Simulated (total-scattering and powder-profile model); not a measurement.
# Peak widths in the powder pattern of TiCd: size and strain

TiCd (space group P4/nmm, No. 129), with a = 2.904 Å and c = 8.954 Å. The lines were simulated for Co Kα₁ and Kα₂ radiation with everything equal but the crystallites: large ones, ones of 8 nm and 5 nm, and ones with a microstrain of 0.2 %. The left panel shows the shape that the simulation gives one line, without its neighbours; the right one shows the widths of all lines. All widths are those of the Kα₁ line alone; the Kα₂ line beside it widens the peak that is measured.

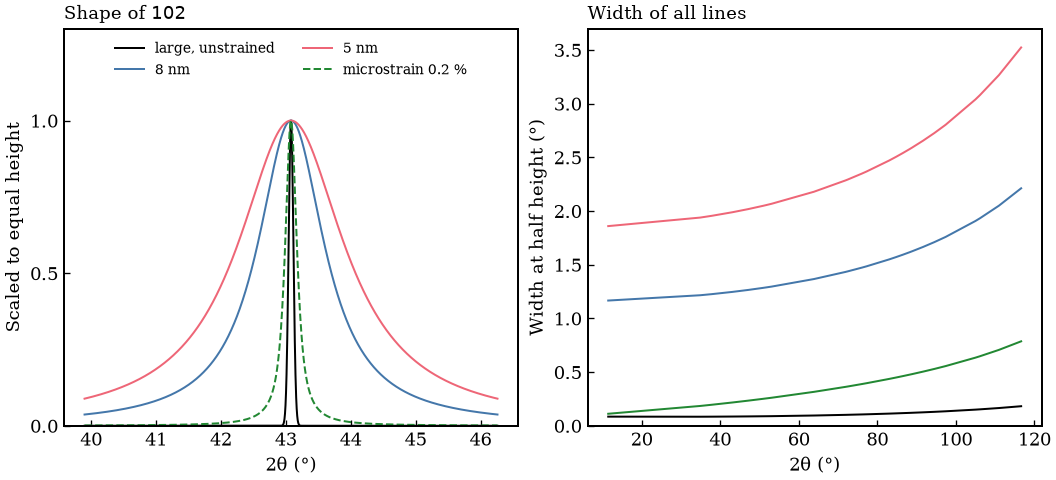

(102) at 43.1° is 0.086° wide for large, unstrained crystallites, which is the instrument's share, and 1.988° for crystallites of 5 nm. Scherrer's formula D = 0.9λ/(β cos θ), with the difference of 1.902° as β, gives 5.2 nm, close to the 5 nm put in. Microstrain, a spread of the lattice constants, broadens lines by 4ε tan θ and so acts most at high angles (0.112° to 0.786° wide over this range at 0.2 %), while the size broadens them by 1/cos θ, nearly evenly at low angles. That difference tells the two apart.
